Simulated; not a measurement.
# Settings and their price: ionic liquid EMIM+ Cl- at 300 K (100 atoms)

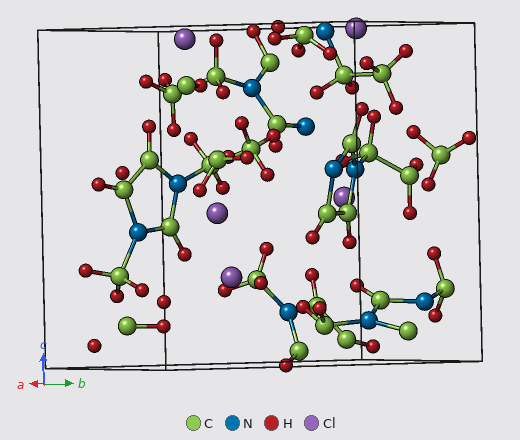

The cell (carbon green, nitrogen blue, hydrogen red, chlorine purple). Bonds to atoms that aren't drawn are left out. Some periodic images of atoms are drawn too.

Density of this cell: 1.18 g/cm³. The cell holds 100 atoms: 30 C, 10 N, 55 H and 5 Cl. Its edges and angles: a = 10.099 Å, b = 10.099 Å, c = 10.099 Å, α = 90.0°, β = 90.0°, γ = 90.0°. 5 EMIM+, 5 Cl- placed at random, at 1.18 g/cm³; overlaps pushed apart, then 10 ps at 700 K with Joung-Cheatham ions (J. Phys. Chem. B 112, 9020 (2008)); MMFF94 bonds, angles, torsions, charges and radii (Halgren, J. Comput. Chem. 17, 490 (1996)) in harmonic and 12-6 forms; charges of ions scaled by 0.8. Snapshot after 30 ps at 300 K and fixed volume.

Geometry: as in the input.

Reference run: Kohn-Sham DFT, PBE+D4, PAW (set soft_2), plane waves, cutoff 420 eV, Γ point, fixed occupations.

```
r.m.s. force component                           : 1.008 eV/Å
pressure                                         : 2.71 GPa
gap (highest filled to lowest empty level) : 2.327 eV
SCF cycles                                       : 9
time                                             : 12 s on 4 threads of Arm Neoverse V2, shared host
```

**Question.** The same geometry is run again with each of these changes. How far do the results move, and how long does each run take?
- cutoff 350 eV
- own harder PAW set (870 eV)
- functional HSE06+D4
- support functions low
- support functions medium
- k-mesh 2×2×2
- functional BLYP+D4
- functional revPBE+D4

Differences are against the plane-wave reference (Kohn-Sham DFT, PBE+D4, PAW (set soft_2), plane waves), whose r.m.s. force component is 1.01 eV/Å. Energies are set beside the reference only for runs with its functional, potentials and electron count. The program adds a Pulay correction for the finite basis to its stress, so pressure follows the cutoff otherwise than in a code without one. Times are for 4 threads of Arm Neoverse V2, shared host. The reference's time includes grids, which some other runs skip.

```csv
run,"Δ force, r.m.s. (meV/Å)",share of r.m.s. force (%),Δ energy (meV/atom),Δ pressure (GPa),Δ gap (eV),cycles,time,host memory (GiB)
reference,-,-,-,-,-,9,12 s,1.0
cutoff 350 eV,20.8,2.06,18.1,0.186,0.0039,9,8.9 s,0.86
own harder PAW set (870 eV),9.38,0.931,-,5.0e-4,-1.0e-4,12,28 s,2.6
functional HSE06+D4,189,18.8,-,-2.33,1.37,18,1.9 min,2.1
support functions low,5.53,0.549,-3.55,-0.0272,6.0e-4,11,49 s,1.5
support functions medium,5.49,0.544,-3.55,-0.0278,-5.0e-4,13,55 s,1.5
k-mesh 2×2×2,7.01,0.696,-0.119,-0.0015,-0.0068,9,69 s,4.9
functional BLYP+D4,131,13.0,-,-0.0478,-0.0482,10,11 s,1.1
functional revPBE+D4,67.7,6.72,-,0.178,-0.0088,9,10 s,1.1
```

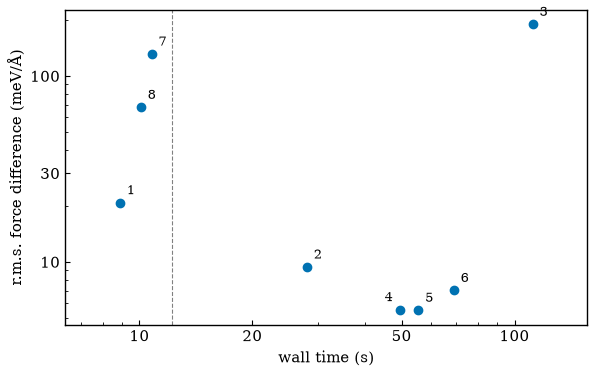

Force difference from the reference against wall time; the dashed line marks the reference's time. Points: 1 cutoff 350 eV; 2 own harder PAW set (870 eV); 3 functional HSE06+D4; 4 support functions low; 5 support functions medium; 6 k-mesh 2×2×2; 7 functional BLYP+D4; 8 functional revPBE+D4.

Among the changes of functional, dispersion, potentials or spin set against this reference, functional HSE06+D4 moves the forces most, by 189 meV/Å r.m.s. (19 %). Among numerical settings the force difference runs from 5.5 meV/Å (support functions medium) to 21 meV/Å (cutoff 350 eV). At 100 atoms the fastest of the runs at a preset level, support functions low, takes roughly 4.0 times the time of plane waves (whose run also made extra analyses, so the like-for-like ratio is larger), in 11 SCF cycles against 9. Differences between support functions and plane waves include what basis error the plane-wave run still has. The gap changes by +1.37 eV with HSE06 (besides, the parameters of the dispersion term change with the functional). 

[Logs are printed without paths, hosts, clocks, repeated set-up lines and the standing remarks that a program may print on its own settings, such as how far it seeks lower states.]

[Hosts, paths, dates, database ids (printed as entryN), source tags and the programs' standing remarks are cut or masked in the printed files.]

[The MMFF94 radii named for the starting cell were scaled by 0.96; in molecules described by MMFF94, hydrogen bound to N, O or S took a small fixed 12-6 site in their place.]
